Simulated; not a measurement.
## HgO: single-point calculation

- system: HgO (P3₂21, 6 atoms in the cell)
- method: DFT PBE, scalar-relativistic, plane waves, PAW, no spin polarisation

The structure derives from a Materials Project entry. It belongs to a series of runs on one base structure; here: formal polarisation by the Berry phase. Figures and captions count atoms from 1; the log counts them from 0 in places.

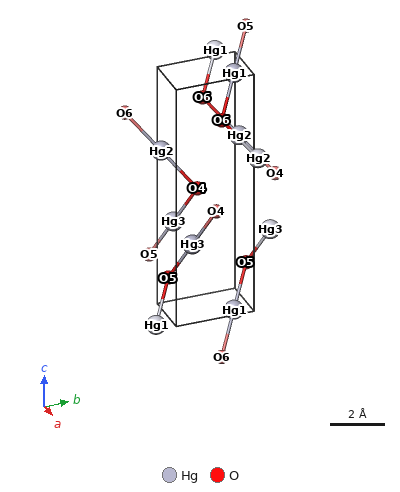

**Figure 1.** The structure (ball-and-stick view of the cell of the calculation, seen slightly off an axis; neighbours outside the cell are drawn fainter; atoms are numbered from 1 in the order of the input). An atom can appear more than once, as a periodic image. Near neighbours in the periodic cell (some may lie outside the picture): Hg has 2 O at 2.03 Å; O has 2 Hg at 2.03 Å.

Summary

| quantity | value |
| --- | --- |
| outcome | converged |
| space group (tolerance 0.01 Å) | P3₂21 (154) |
| electrons treated | 78 |
| free energy | −43137.1278 eV |
| Fermi energy | 8.121 eV |
| gap on the k-point mesh | 1.62 eV |
| pressure | 0.01 GPa |
| largest force (length of the vector) | 0.001 eV/Å |
| hardware | 8 threads of Arm Neoverse V1, 24 GiB of memory available, shared host |
| wall time | 13 s (CPU time 97 s) |
| peak memory | 1.1 GiB |

Spin–orbit coupling is left out, which matters for Hg.

The input
```yaml
crystal:
  lattice:
    - [3.8093143776, 0.0, 0.0]
    - [-1.9046571888, 3.298963022, 0.0]
    - [0.0, 0.0, 9.0128224055]
  atoms:
    - { symbol: Hg, position: [0.7924413817, 0.7924413817, 0.0] }
    - { symbol: Hg, position: [0.2075586183, 0.0, 0.6666666667] }
    - { symbol: Hg, position: [0.0, 0.2075586183, 0.3333333333] }
    - { symbol: O, position: [0.4145221246, 0.4145221246, 0.5] }
    - { symbol: O, position: [0.5854778754, 0.0, 0.1666666667] }
    - { symbol: O, position: [0.0, 0.5854778754, 0.8333333333] }
basis:
  ecutwfc: 420
  ecutrho_ratio: 4
kpoints:
  mp_grid: { grid: [10, 10, 4] }
hamiltonian:
  xc: pbe
scf:
  occupations: { method: fixed }
  convergence: { dr2_threshold: 1.0e-11 }
output:
  forces: true
  stress: true
  eigenvalues: true
  polarization: {}
```

Command:
```bash
dft run input.yaml --threads 8 --pin off --max-ram 15360MiB --backend cpu --events-out ev --progress --plain --runs-dir out
```

What the program printed
```
Engine: dft, aarch64-unknown-linux-gnu
Pseudopotentials: kind: paw
Pseudopotential: Hg, paw, valence charge 20, recommended cutoff 420 eV (normal), Hg.paw
Pseudopotential: O, paw, valence charge 6, recommended cutoff 420 eV (normal), O.paw
Functional definition: PBE
  parameter kappa = 0.804
  parameter beta = 0.06672455060314922
  exchange = pbe_x(kappa = kappa, mu = beta*pi^2/3)
  correlation = pbe_c(beta = beta)
Crystal: 6 atoms, lattice volume = 113.262 Å³
Basis set: ecut = 420 eV, 2251 PW (Γ), exchange–correlation on 54×54×128 points (8 copies of the dense FFT grid, shifted against one another)
Bands: 47, of which v1, the nominal top of the filled ones, is band 39 counted from 1 (38 counted from 0)
Symmetry: 6 space group operations
Space group: P3221 (ITA 154), of the structure as read, at distance tolerance 4.8e-5 Å
k-points: 50 of 400 (time reversal used)
Non-local potential: Hg, projectors of the file, l = 0: 3, l = 1: 2, l = 2: 2, l = 3: 1
Non-local potential: O, projectors of the file, l = 0: 2, l = 1: 2, l = 2: 1
PAW form: soft (Blöchl's): semilocal exchange-correlation on the pseudo side does not see the compensation charge
PAW one-centre angular grid: Hg, 590 points (default); XC on 64 Gauss nodes
PAW one-centre angular grid: O, 110 points (default); XC on 64 Gauss nodes
Initial density: superposition of atomic densities (neutral atoms: chi_scale 0, normalization atom), corrected by the library's trained network
Initial wavefunctions: pseudopotential atomic-orbital guess
Functional: x = pbe(κ = 0.804, μ = 0.2195149727645171), c = pbe(β = 0.06672455060314922)
SCF iter   1: F=—  HF=-43137.123318 eV  |F-HF|=—  |Δ(HF+E_count)|=         —  Δρ=3.02e-3  dr2=2.83e-3  ethr=1.77e-3  ⟨swp⟩=5.0  Hψ=7379  notcnv=0  defer=293
preconditioner: auto → Resta (q_TF=auto, 2.564 Å⁻¹)  ε∞=6.0  [insulator: Δε(μ)=1.608 eV  Ē_g=11.418 eV  n_scr=36 (ndim 8)  ℏωp=25.6 eV  f_vac=0.078  ε∞_Penn≈6.0]
SCF iter   2: F=—  HF=-43137.127413 eV  |F-HF|=—  |Δ(HF+E_count)|=   4.09e-3  Δρ=1.48e-3  dr2=6.82e-4  ethr=3.62e-6  ⟨swp⟩=2.0  Hψ=4201  notcnv=0  defer=299
SCF iter   3: F=—  HF=-43137.127778 eV  |F-HF|=—  |Δ(HF+E_count)|=   3.65e-4  Δρ=2.35e-4  dr2=3.33e-5  ethr=8.74e-7  ⟨swp⟩=2.0  Hψ=3666  notcnv=0  defer=299
SCF iter   4: F=—  HF=-43137.127810 eV  |F-HF|=—  |Δ(HF+E_count)|=   3.13e-5  Δρ=8.51e-5  dr2=5.29e-6  ethr=4.27e-8  ⟨swp⟩=2.0  Hψ=3565  notcnv=0  defer=153
SCF iter   5: F=—  HF=-43137.127804 eV  |F-HF|=—  |Δ(HF+E_count)|=   5.89e-6  Δρ=3.78e-5  dr2=1.25e-6  ethr=6.79e-9  ⟨swp⟩=2.0  Hψ=3565  notcnv=0  defer=135
SCF iter   6: F=—  HF=-43137.127804 eV  |F-HF|=—  |Δ(HF+E_count)|=   6.68e-7  Δρ=1.51e-5  dr2=2.06e-7  ethr=1.61e-9  ⟨swp⟩=2.0  Hψ=2677  notcnv=0  defer=135
SCF iter   7: F=—  HF=-43137.127805 eV  |F-HF|=—  |Δ(HF+E_count)|=   1.57e-7  Δρ=4.29e-6  dr2=1.71e-8  ethr=2.64e-10  ⟨swp⟩=2.0  Hψ=3370  notcnv=0  defer=135
SCF iter   8: F=—  HF=-43137.127805 eV  |F-HF|=—  |Δ(HF+E_count)|=   9.19e-9  Δρ=1.13e-6  dr2=1.13e-9  ethr=2.19e-11  ⟨swp⟩=2.0  Hψ=3473  notcnv=0  defer=135
SCF iter   9: F=—  HF=-43137.127805 eV  |F-HF|=—  |Δ(HF+E_count)|=  1.75e-10  Δρ=2.29e-7  dr2=4.95e-11  ethr=1.44e-12  ⟨swp⟩=2.0  Hψ=3565  notcnv=0  defer=135
SCF iter  10: F=-43137.127805 eV  HF=-43137.127805 eV  |F-HF|=3.64e-11  |Δ(HF+E_count)|=  2.18e-11  Δρ=2.32e-8  dr2=6.13e-13  ethr=1.00e-12  ⟨swp⟩=11.1  Hψ=12525  notcnv=0
SCF 1 converged in 10 iterations: F = -43137.127805 eV  dr2 = 6.13e-13
  greatest PAW one-centre occupation: 1.000 electrons in one spin orbital (limit 2), on the Hg atom at site 2 (counted from 0), in its partial waves of l = 0
```

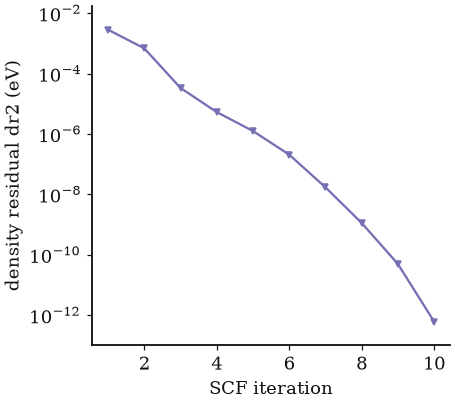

**Figure 2.** Convergence of the self-consistent field: density residual dr2 against the SCF iteration. The residual falls at every step.

```
NSCF: frozen V_eff on 52 k-points
SCF converged after 10 iterations
Free energy (F): -43137.127805 eV
Harris-Foulkes:  -43137.127805 eV  (|F-HF|=3.64e-11)
Internal energy: -43137.127805 eV  (E = F + TS)
E sigma→0 (E₀):  -43137.127805 eV
Fermi energy:    8.120923 eV
--- Per-component energies (eV) ---
  E_band       = -1450.617035
  E_kinetic    = 2325.231991
  E_local      = -9953.808653  (includes V_loc(G=0)·N_el)
  E_nonlocal   = 363.835444
  E_hartree    = 4152.039619
  E_xc         = -878.291191
  E_vxc        = -1063.306509  (∫ρ·V_xc dr)
  E_paw        = -30304.570353  (= ΣΔE_a)
  E_vpaw       = -1426.658659  (= ΣTr[D̂ρ^β])
  E_aug_tail   = 0.010113  (compensation charges beyond the density's cutoff)
  E_ewald      = -8841.574776
  E_smearing   = -0.000000  (= −TS)
  E_closure    = 0.000000  (closes the sum)
  Σ components = -43137.127805   (vs F -43137.127805, Δ=0.00e0)
--- Forces (eV/Å), atoms counted from 1 ---
  atom   1  Hg    -0.00007643    -0.00013239     0.00000000
  atom   2  Hg     0.00015287     0.00000000     0.00000000
  atom   3  Hg    -0.00007643     0.00013239     0.00000000
  atom   4  O      0.00027480     0.00047597     0.00000000
  atom   5  O     -0.00054960     0.00000000     0.00000000
  atom   6  O      0.00027480    -0.00047597     0.00000000
  max |Σ_I F_I| component: 4.80e-17 eV/Å
--- Stress (GPa, compression-positive) ---
        0.011043       0.000000       0.000000
        0.000000       0.011043       0.000000
        0.000000       0.000000       0.011909
  P = ⅓ Tr σ = 0.0113 GPa (0.113 kbar)
--- Band table (eV; the first three rows and the last of 50) ---
  k-point 0: bands = ["-105.1412", "-105.1410", "-105.1410", "-53.7568", "-53.7568", "-53.7471", "-53.5435", "-53.5425", "-53.5425", "-53.5113", "-53.5113", "-53.5093", "-9.2418", "-8.6039", "-8.6039", "1.3361", "1.3361", "1.9700", "2.1381", "2.1381", "2.4697", "2.8149", "2.9777", "2.9777", "3.0924", "3.0924", "3.1711", "3.1711", "3.2522", "3.3532", "4.9554", "4.9554", "6.0155", "6.1901", "6.6919", "6.6919", "7.9407", "8.0101", "8.0101", "9.7441", "11.8420", "11.8420", "15.0094", "15.0094", "17.9155", "18.9819", "18.9819"]
  k-point 1: bands = ["-105.1412", "-105.1411", "-105.1410", "-53.7592", "-53.7536", "-53.7479", "-53.5434", "-53.5428", "-53.5422", "-53.5118", "-53.5106", "-53.5094", "-9.1896", "-8.8310", "-8.4261", "0.9317", "1.7330", "1.9112", "2.1971", "2.3228", "2.5849", "2.7751", "2.8626", "2.9703", "3.0482", "3.1022", "3.1169", "3.2303", "3.2412", "3.3443", "4.7429", "5.2140", "5.3257", "6.7389", "6.7545", "6.7699", "7.8096", "7.9488", "8.1209", "9.9209", "11.1480", "12.2851", "14.1574", "16.3314", "17.9485", "18.5054", "19.1183"]
  k-point 2: bands = ["-105.1411", "-105.1411", "-105.1409", "-53.7601", "-53.7503", "-53.7503", "-53.5432", "-53.5432", "-53.5421", "-53.5119", "-53.5099", "-53.5099", "-9.0428", "-9.0428", "-8.3582", "0.7782", "1.8325", "1.8325", "2.5184", "2.5705", "2.5705", "2.6891", "2.8061", "2.8061", "3.0190", "3.0876", "3.1746", "3.1746", "3.3028", "3.3028", "4.8096", "4.8096", "5.3298", "6.8463", "6.8821", "6.8821", "7.6931", "8.0624", "8.0624", "10.4296", "10.4296", "12.4018", "13.8949", "17.7726", "17.7726", "18.2602", "18.2602"]
  k-point 49: bands = ["-105.1411", "-105.1411", "-105.1409", "-53.7605", "-53.7509", "-53.7508", "-53.5447", "-53.5445", "-53.5436", "-53.5125", "-53.5109", "-53.5108", "-8.8967", "-8.8865", "-8.3687", "0.9177", "1.8634", "1.9020", "2.5330", "2.5936", "2.5995", "2.8133", "2.8587", "2.8899", "3.1712", "3.1772", "3.2511", "3.3029", "3.3855", "3.3960", "5.4714", "5.5063", "5.7584", "6.2025", "6.2924", "6.5163", "7.2097", "7.2892", "7.8056", "12.2311", "12.4813", "13.2843", "13.4052", "14.0063", "14.6943", "14.7629", "15.9177"]
--- Formal polarisation (Berry phase): one branch of a lattice of values; only differences between neighbouring runs are physical ---
  axis  mesh            electronic          ionic      p = total  spread (rad)  least overlap  resolved gap  δp at fixed H ≤   (phases in cycles; p mod 2; gap in eV; gap and δp judge the states as solved, not the mesh's step, its correction or the SCF's stop)
  b1    10×10×4         0.00000000    26.00000000    26.00000000      0.005515         0.9578        1.7341           1.2e-5
  b2    10×10×4         0.00000000    26.00000000    26.00000000      0.005515         0.9578        1.7341           1.2e-5
  b3    10×10×4         0.00000000    29.00000000    29.00000000      0.000478         0.9604        1.7341           5.2e-6
  quantum along a1:   0.06726540 e/Å² =   107.771054 µC/cm²
  quantum along a2:   0.06726540 e/Å² =   107.771054 µC/cm²
  quantum along a3:   0.15914967 e/Å² =   254.985877 µC/cm²
  P = (  0.43722511,   0.75729610,   2.30767016) e/Å² = (  700.511848,  1213.322112,  3697.295210) µC/cm²  (mod the quanta)
```
